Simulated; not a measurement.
# Bilayer P: surface electronic structure, part 2 of 4

How far below the vacuum do the levels of bilayer P lie, and where along the normal do they sit?

DFT, PBEsol, plane-wave PAW, default files, scalar-relativistic.

So far, work function, upper face (eV): step 2 (relaxation) 4.48.

**3. Bands by layer**

This is the main run. States are solved along the surface zone's path and weighed by where they lie along the normal, since photoemission sees the top layers.

Contents of input.yaml:

```yaml
crystal:
  lattice:
    - [4.3793, 0.0, 0.0]
    - [0.0, 3.3164, 0.0]
    - [0.0, 0.0, 22.37276816]
  atoms:
    - { symbol: P, position: [0.4190247632, 0.5, 0.6568887599] }
    - { symbol: P, position: [0.0809752368, 0.0, 0.6568887599] }
    - { symbol: P, position: [0.9201979677, 0.0, 0.5618936653] }
    - { symbol: P, position: [0.5798020323, 0.5, 0.5618936653] }
    - { symbol: P, position: [0.4201979677, 0.0, 0.4381063347] }
    - { symbol: P, position: [0.0798020323, 0.5, 0.4381063347] }
    - { symbol: P, position: [0.9190247632, 0.5, 0.3431112401] }
    - { symbol: P, position: [0.5809752368, 0.0, 0.3431112401] }
kpoints:
  mp_grid: { grid: [6, 8, 1] }
scf:
  occupations: { method: fermi_dirac, width: 0.02 }
  n_extra_bands: 10
hamiltonian:
  xc: pbesol
  pseudopotentials: { kind: paw }
output:
  forces: true
  write_potential: true
  volumetric_format: []
  dos:
    projected: true
    de: 0.05
    e_range: [-30, 12]
    method: { smearing: { sigma: 0.12, scheme: gaussian } }
  eigenstates:
    kpoints:
      - [0.5, 0.0, 0.0]
      - [0.45, 0.0, 0.0]
      - [0.4, 0.0, 0.0]
      - [0.35, 0.0, 0.0]
      - [0.3, 0.0, 0.0]
      - [0.25, 0.0, 0.0]
      # [... 40 more points ...]
      - [0.5, 0.07142857, 0.0]
      - [0.5, 0.03571429, 0.0]
    e_range: [-8.0, 6.0]
    unfold:
      supercell_matrix: [[1, 0, 0], [0, 1, 0], [0, 0, 1]]
      layers:
        axis: 3
        edges: [0.164322, 0.418271, 0.575059, 0.575159, 0.835677]
```

Command:

```bash
> dft run input.yaml --threads 4 --pin off --max-ram 11264MiB --backend cpu --events-out ev --progress --plain --runs-dir out
```

Numbers of over 12 decimals in the logs are rounded to 6 here.

The program printed:

```text
[...]
Crystal: 8 atoms, lattice volume = 324.931 Å³
Basis set: ecut = 420 eV, 6403 PW (Γ), exchange–correlation on 60×48×300 points (8 copies of the dense FFT grid, shifted against one another)
Bands: 30, of which v1, the nominal top of the filled ones, is band 20 counted from 1 (19 counted from 0)
Symmetry: 8 space group operations
[...]
k-points: 20 of 48
[...]
SCF iter   1: F=—  HF=-5920.029959 eV  |F-HF|=—  |Δ(HF+E_count)|=         —  Δρ=2.31e-3  dr2=6.56e-2  ethr=1.77e-3  ⟨swp⟩=10.3  Hψ=4257  notcnv=0
[...]
SCF iter   7: F=-5920.022540 eV  HF=-5920.022540 eV  |F-HF|=2.20e-8  |Δ(HF+E_count)|=   1.02e-7  Δρ=2.13e-6  dr2=1.04e-8  ethr=2.50e-10  ⟨swp⟩=19.0  Hψ=5671  notcnv=0
SCF 1 converged in 7 iterations: F = -5920.022540 eV  dr2 = 1.04e-8
[...]
NSCF: frozen V_eff on 48 k-points
SCF converged after 7 iterations
Free energy (F): -5920.022540 eV
[...]
Internal energy: -5920.021103 eV  (E = F + TS)
E sigma→0 (E₀):  -5920.021821 eV
Entropy (-TS):   -0.001437 eV (-0.180 meV/atom)
Fermi energy:    1.281395 eV
[...]
--- Forces (eV/Å), atoms counted from 1 ---
  atom   1  P      0.01546119     0.00000000     0.07851862
  atom   2  P     -0.01546119     0.00000000     0.07851862
  atom   3  P      0.00352372    -0.00000000     0.06153570
  atom   4  P     -0.00352372     0.00000000     0.06153570
  atom   5  P      0.00352372    -0.00000000    -0.06153570
  atom   6  P     -0.00352372     0.00000000    -0.06153570
  atom   7  P      0.01546119     0.00000000    -0.07851862
  atom   8  P     -0.01546119     0.00000000    -0.07851862
  max |Σ_I F_I| component: 2.78e-17 eV/Å
--- Band table (eV; the first three rows and the last of 20) ---
  k-point 0: bands = [... 16 lower, -1.0547, -1.0135, 0.0179, 1.2729, 1.4776, 1.7440, 2.0604, 2.1646, ... 6 higher]
  k-point 1: bands = [... 16 lower, -1.4615, -0.9005, 0.1218, 1.0608, 1.6330, 2.1302, 3.0073, 3.1870, ... 6 higher]
  k-point 2: bands = [... 16 lower, -1.3230, -0.7460, -0.0558, 0.2285, 1.3830, 1.7574, 2.3394, 2.8751, ... 6 higher]
  k-point 19: bands = [... 16 lower, -0.8485, -0.8485, -0.8485, -0.8485, 3.1367, 3.1367, 3.1367, 3.1367, ... 6 higher]
```

Run time: 9.6 s. Hardware: 4 threads of Arm Neoverse V2, shared host; peak memory 0.7 GiB; 37 s of CPU time.

In the SCF lines HF is the Harris–Foulkes energy and dr2 the Hartree energy of the density residual, in eV; the loop may stop once dr2 is under the threshold and the program's other checks hold. Hψ counts applications of the Hamiltonian.

This step gave:

- free energy: -5920.0225 eV
- energy at zero smearing: -5920.0218 eV
- smearing term TS: 0.001437 eV
- Fermi energy: 1.281 eV
- zero of energy: Fermi level
- share of occupied states in no projected shell: 0.0166 of the occupied states in the window
- DOS at the Fermi level: 0.7529 states/eV/cell
- work function, upper face: 4.382 eV
- work function, lower face: 4.382 eV

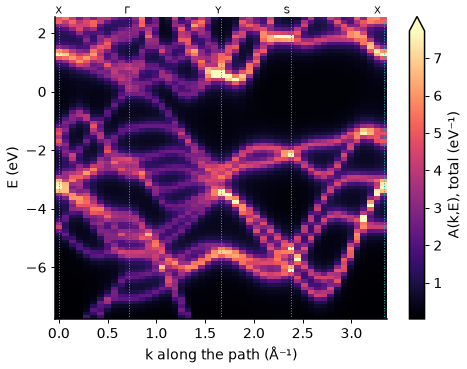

A(k,E), total over k along the path and E. Zero: Fermi level.

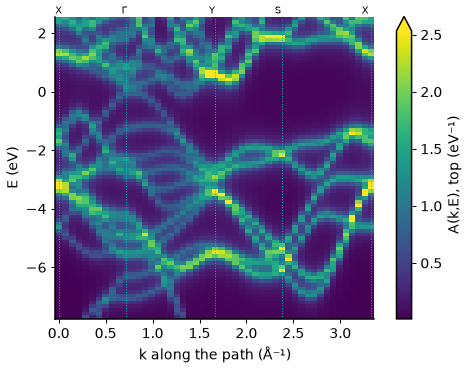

A(k,E), top over k along the path and E. Zero: Fermi level.

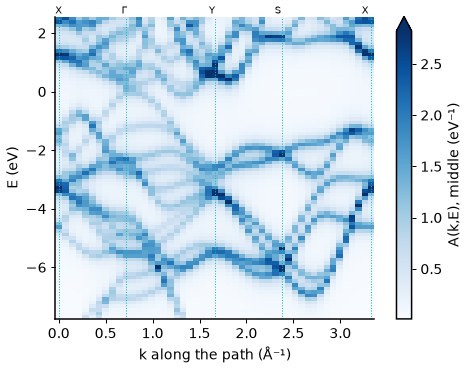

A(k,E), middle over k along the path and E. Zero: Fermi level.

Peaks of A(k,E) at the labelled points: for each region the eleven nearest the zero at most, each over 6 % of that point's highest, and the highest may be left out; weight and spread sum the levels within three half widths or 0.3 eV, so near peaks share levels. Peaks of the spectral function, the first 40 of 75 rows:

```csv
point,weight on,E (eV),A (1/eV),weight near the peak,rms spread of levels (eV)
X,total,-4.6,4.426,2,0
X,total,-3.28,9.347,6,0.124
X,total,-1.7,5.114,4,0.171
X,total,-1.38,5.083,4,0.171
X,total,1.3,7.697,4,0.054
X,total,2.42,5.528,6,0.186
X,top,-4.6,1.397,0.63,0
X,top,-3.28,3.133,2.015,0.121
X,top,-1.7,1.937,1.436,0.17
X,top,-1.38,1.711,1.436,0.17
X,top,1.32,2.416,1.226,0.051
X,top,2.44,1.57,1.939,0.177
X,middle,-4.6,1.673,0.758,0
X,middle,-3.3,3.344,2.08,0.127
X,middle,-1.7,1.337,1.213,0.167
X,middle,-1.38,1.775,1.213,0.167
X,middle,1.26,3.243,1.615,0.046
X,middle,2.42,2.522,2.237,0.195
Γ,total,-2.64,3.776,4,0.222
Γ,total,-2.32,4.866,3,0.15
Γ,total,-1.26,2.384,1,0
Γ,total,0.18,3.719,3,0.193
Γ,total,0.46,3.578,4,0.27
Γ,total,0.82,4.429,3,0.179
Γ,total,1.84,2.986,2,0.131
Γ,total,2.06,3.034,2,0.131
Γ,top,-2.64,1.199,1.22,0.223
Γ,top,-2.32,1.398,0.883,0.153
Γ,top,-1.26,0.81,0.343,0
Γ,top,0.18,1.208,0.922,0.187
Γ,top,0.46,1.078,1.326,0.277
Γ,top,0.84,1.532,0.985,0.173
Γ,top,1.84,1.039,0.652,0.13
Γ,top,2.06,0.93,0.652,0.13
Γ,middle,-4.8,1.219,0.62,0.106
Γ,middle,-4.32,1.281,0.697,0.094
Γ,middle,-2.62,1.44,1.626,0.217
Γ,middle,-2.32,2.157,1.286,0.144
Γ,middle,-1.26,0.787,0.323,0
Γ,middle,0.18,1.364,1.204,0.2
```

The DOS has structure finer than the step of the table below, so its rows give means over 1 eV, whole bins alone (the curve runs from -17.8 to 2.23 eV). Peaks (eV: height): total -10.4: 4.42, -5.8: 6.05, -5.5: 5.46, -4.2: 8.06, -2.5: 5.28, -1.9: 6.30, 1.2: 4.90; P 3p -5.8: 5.36, -5.5: 4.50, -4.9: 3.46, -4.2: 6.93, -2.5: 4.29, -1.9: 5.19, 1.2: 3.54; P 3s -15.1: 1.62, -14.5: 1.70, -13.8: 2.10, -13.2: 2.86, -10.4: 2.66, -9.8: 2.44, -8.9: 1.36.

DOS against E, zero at the Fermi level; means over each step; values in states/eV/cell:

```csv
E (eV),total,P 3p,P 3s
-17,0,0,0
-16,0.579,0.0987,0.479
-15,1.59,0.411,1.17
-14,2.11,0.606,1.49
-13,2.81,0.772,2.03
-12,0.980,0.288,0.687
-11,0.907,0.362,0.536
-10,3.48,1.40,2.05
-9,1.57,0.702,0.853
-8,0.751,0.368,0.374
-7,2.11,1.63,0.445
-6,4.24,3.77,0.398
-5,3.62,2.99,0.567
-4,4.84,4.22,0.515
-3,3.89,3.35,0.427
-2,4.71,3.89,0.686
-1,1.68,1.39,0.225
0,0.863,0.660,0.112
1,4.03,2.84,0.621
```

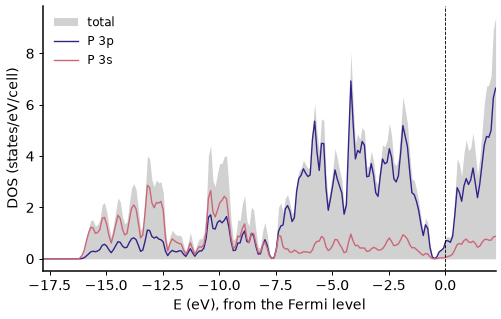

DOS against E.

This run's widths, added to any smearing of the DOS itself: Gaussian 0.3 eV, Lorentzian 0.05 eV. Table of intensity by binding energy, zero at the Fermi level; values in % of the maximum within 13 eV:

```csv
binding energy (eV),21.2 eV,60 eV,1486.7 eV,8047.8 eV,9251.7 eV
0,4.24,4.00,3.10,1.63,1.57
2,79.8,82.0,66.4,40.5,39.4
4,93.5,93.1,69.5,37.9,36.6
6,72.5,68.9,49.1,23.4,22.4
8,11.5,16.2,23.1,21.2,21.1
10,33.4,55.4,94.2,92.0,91.8
12,-,16.2,30.3,30.8,30.8
14,-,33.3,63.0,64.1,64.1
16,-,6.86,15.6,16.6,16.6
```

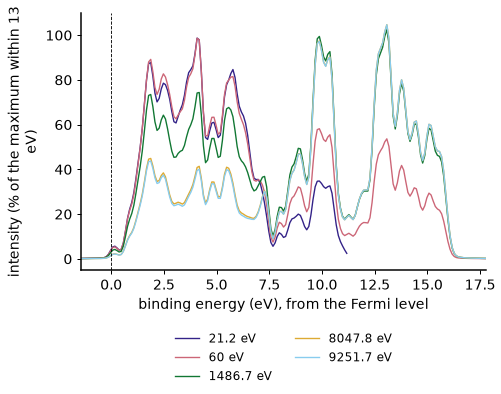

Intensity against binding energy.

Maxima picked by a test of local sharpness, so broad peaks and shoulders can be missing; peaks within 0.45 eV of a curve's cut are left out. Valence peaks, by row, the first 40 of 66 rows:

```csv
photon energy (eV),binding energy (eV),height (% of the maximum within 13 eV),main shell,its share (%)
21.2,10.35,32.89,P 3p,78.88
21.2,9.85,34.98,P 3p,78.95
21.2,8.9,20.13,P 3p,81.86
21.2,8,11.77,P 3p,86.64
21.2,5.75,84.77,P 3p,97.65
21.2,4.85,61.47,P 3p,96.58
21.2,4.1,100,P 3p,97.75
21.2,2.5,78.77,P 3p,97.04
21.2,1.85,88.61,P 3p,97.05
21.2,0.15,5.768,P 3p,98.04
60,15.1,29.57,P 3s,72.67
60,14.4,32.11,P 3s,69.67
60,13.8,41.83,P 3s,70.53
60,13.05,53.76,P 3s,70.1
60,10.35,55.89,P 3s,58.76
60,9.85,58.51,P 3s,57.78
60,8.9,32.5,P 3s,54.18
60,8,16.6,P 3p,57.15
60,7,35.47,P 3p,82.04
60,5.75,81.94,P 3p,87.83
60,4.85,63.85,P 3p,85.17
60,4.1,100,P 3p,89.83
60,2.5,82.79,P 3p,86.32
60,1.85,89.86,P 3p,87.2
1487,15.1,58.97,P 3s,92.13
1487,14.45,61.12,P 3s,91
1487,13.8,78.73,P 3s,91.14
1487,13.05,102.6,P 3s,91.12
1487,12,30.5,P 3s,90.43
1487,10.35,93.46,P 3s,85.85
1487,9.85,100,P 3s,85.99
1487,8.9,50.04,P 3s,83.37
1487,7.25,37.28,P 3s,66.63
1487,5.55,67.87,P 3p,58.12
1487,4.85,54.46,P 3p,54.62
1487,4.15,75.66,P 3p,64.56
1487,2.5,64.33,P 3p,58.95
1487,1.85,74.23,P 3p,58.18
8048,15.1,60.82,P 3s,98.03
8048,14.45,62.38,P 3s,97.73
```

The planar mean, electrostatic potential oscillates, so the rows of the table below give means over windows of 1 Å about each position, cut where the curve ends. Its maxima inside the range that stand out by 2 % of the span (Å: eV): 8.8: -1.01, 11.2: 2.44, 13.6: -1.01. Its minima: 7.8: -16.2, 9.8: -16.3, 12.5: -16.3, 14.6: -16.2.

From the Fermi level. Planar mean, electrostatic potential against z; means over each step:

```csv
z (Å),"planar mean, electrostatic potential (eV)"
0,4.38
1,4.38
2,4.38
3,4.38
4,4.38
5,4.35
6,3.78
7,-4.83
8,-11.3
9,-4.73
10,-12.3
11,1.07
12,-6.86
13,-9.93
14,-6.01
15,-11.0
16,2.59
17,4.29
18,4.38
19,4.38
20,4.38
21,4.38
22,4.38
```

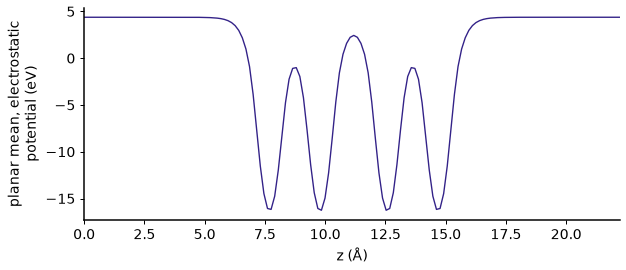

Planar mean, electrostatic potential against z.

The intensity has structure finer than the step of the table below, so its rows give means over 1 eV, whole bins alone (the curve runs from -17.8 to 1.43 eV). Peaks (eV: height): P K-beta -5.7: 90.4, -4.0: 99.9; P K-beta, E along x -3.9: 112; P K-beta, E along y -10.4: 35.1, -5.9: 99.8, -4.1: 98.3; P K-beta, E along z -2.0: 142; P L2,3 -13.0: 100.0, -10.0: 92.4, -5.5: 29.2, -1.9: 32.8.

Shapes are the site's partial DOS without matrix elements, which overweights lines from ligand s bands. Table of intensity by emission energy less the core level's binding energy, zero at the Fermi level; means over each step; values in % of the unpolarised maximum:

```csv
emission energy less the core level's binding energy (eV),P K-beta,"P K-beta, E along x","P K-beta, E along y","P K-beta, E along z","P L2,3"
-17,1.14,1.16,1.09,1.17,0.342
-16,4.15,4.13,3.43,4.87,22.0
-15,10.5,11.5,10.2,9.79,53.9
-14,14.8,16.8,16.2,11.3,65.8
-13,17.3,16.4,22.1,13.5,88.0
-12,11.2,8.50,16.5,8.56,35.5
-11,14.6,11.0,22.2,10.4,29.8
-10,28.0,29.0,29.1,25.9,83.3
-9,21.8,23.8,20.4,21.1,42.3
-8,19.8,21.1,16.8,21.4,20.3
-7,45.0,43.8,48.7,42.5,18.2
-6,82.7,81.8,94.8,71.5,18.5
-5,81.5,83.8,84.3,76.4,25.4
-4,95.3,106,92.6,87.9,23.4
-3,87.1,92.9,70.3,98.0,20.1
-2,84.9,84.0,38.5,132,29.7
-1,42.0,43.8,12.7,69.3,11.1
0,10.5,9.92,4.10,17.0,0.990
```

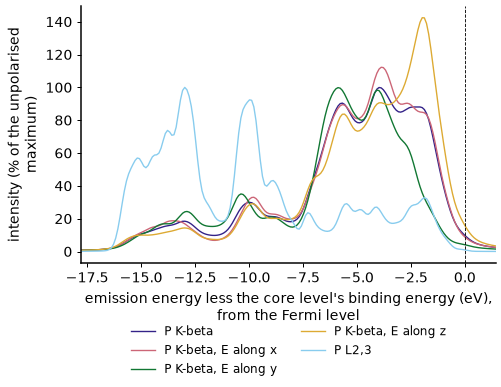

Intensity, plotted against emission energy less the core level's binding energy.

The spectra weight each projected shell by its atomic cross section (Dirac–Hartree–Slater) and angular factor, for unpolarised light with the analyser at 45° from the beam. Broadening, on top of any smearing of the DOS itself: a Gaussian of 0.3 eV and a Lorentzian of 0.05 eV plus 0 times the binding energy (full widths), Fermi edge at 77 K. Each atom is damped by exp[−depth/(λ cos θ)], θ = 75° from the normal, λ from the universal curve. Curves are cut 10 eV under the photon energy, above any shell that the free atom's threshold puts out of reach, or at the lower edge of the window: 11.2 eV at 21.2 eV, 17.8 eV at 60 eV, 17.8 eV at 1486.7 eV, 17.8 eV at 8047.8 eV and 17.8 eV at 9251.7 eV. Dipole terms alone, which is rough above 3 keV; no background, satellites or final-state effects.

Share of each shell in the spectrum's area (%), by photon energy:

```csv
shell,21.2 eV,60 eV,1486.7 eV,8047.8 eV,9251.7 eV
P 3s,4.9,31.0,66.6,89.5,90.6
P 3p,95.1,69.0,33.4,10.5,9.4
```

Regions along c: top from 12.9 to 18.7 Å, middle from 9.4 to 12.9 Å. The top region's edge passes close to a layer, so the weights are only a guide.

States with weight above 0.08 nearest the zero at X of the zone, within the window kept, -7.8 to 2.5 eV (levels that the program groups as degenerate share a row):

```csv
E (eV),"weight, total","weight, top","weight, middle"
-4.60,2.00,0.63,0.76
-3.33,2.00,0.48,1.10
-3.27,2.00,0.83,0.36
-3.04,2.00,0.70,0.62
-1.72,2.00,0.78,0.48
-1.37,2.00,0.66,0.73
1.24,2.00,0.41,1.23
1.34,2.00,0.82,0.38
2.41,2.00,0.53,0.99
```

States with weight above 0.08 nearest the zero at Γ of the zone, within the window kept, -7.8 to 2.5 eV (levels that the program groups as degenerate share a row):

```csv
E (eV),"weight, total","weight, top","weight, middle"
-2.34,1.00,0.29,0.45
-2.29,1.00,0.27,0.47
-1.26,1.00,0.34,0.32
-0.01,1.00,0.30,0.39
0.20,1.00,0.34,0.34
0.46,1.00,0.28,0.47
0.78,1.00,0.32,0.37
0.88,1.00,0.39,0.24
1.82,1.00,0.37,0.28
2.08,1.00,0.28,0.46
```

States with weight above 0.08 nearest the zero at Y of the zone, within the window kept, -7.8 to 2.5 eV (levels that the program groups as degenerate share a row):

```csv
E (eV),"weight, total","weight, top","weight, middle"
-5.55,2.00,0.75,0.52
-5.40,2.00,0.66,0.73
-3.46,2.00,0.48,1.10
-3.44,2.00,0.71,0.61
-2.93,2.00,0.84,0.33
-2.59,2.00,0.56,0.89
0.54,2.00,0.75,0.52
0.64,2.00,0.56,0.94
0.94,2.00,0.49,1.07
1.24,2.00,0.79,0.43
```

States with weight above 0.08 nearest the zero at S of the zone, within the window kept, -7.8 to 2.5 eV (levels that the program groups as degenerate share a row):

```csv
E (eV),"weight, total","weight, top","weight, middle"
-6.08,4.00,1.17,1.73
-5.37,4.00,1.41,1.25
-2.13,4.00,1.25,1.53
1.85,4.00,1.39,1.29
```

The largest force component on a free atom is 0.079 eV/Å. The relaxation held a dispersion term that this run leaves out, so the two needn't agree; the term doesn't enter the levels. The work function differs by 0.10 eV from that of the relaxation's coarser mesh, a measure of the mesh error. At the Fermi level the DOS is 0.75 states/eV a cell, and on the broadened curves P 3p holds 84 % of the total there.

(Continued in part 3 of 4.)

[Logs are printed without paths, hosts, clocks, repeated set-up lines and the standing remarks that a program may print on its own settings, such as how far it seeks lower states.]

[Hosts, paths, dates, database ids (printed as entryN), source tags and the programs' standing remarks are cut or masked in the printed files.]

[Maps of the electrostatic potential energy from the program leave out the sawtooth potential of an applied field or a dipole correction, so their vacuum need not be flat; work functions include it.]
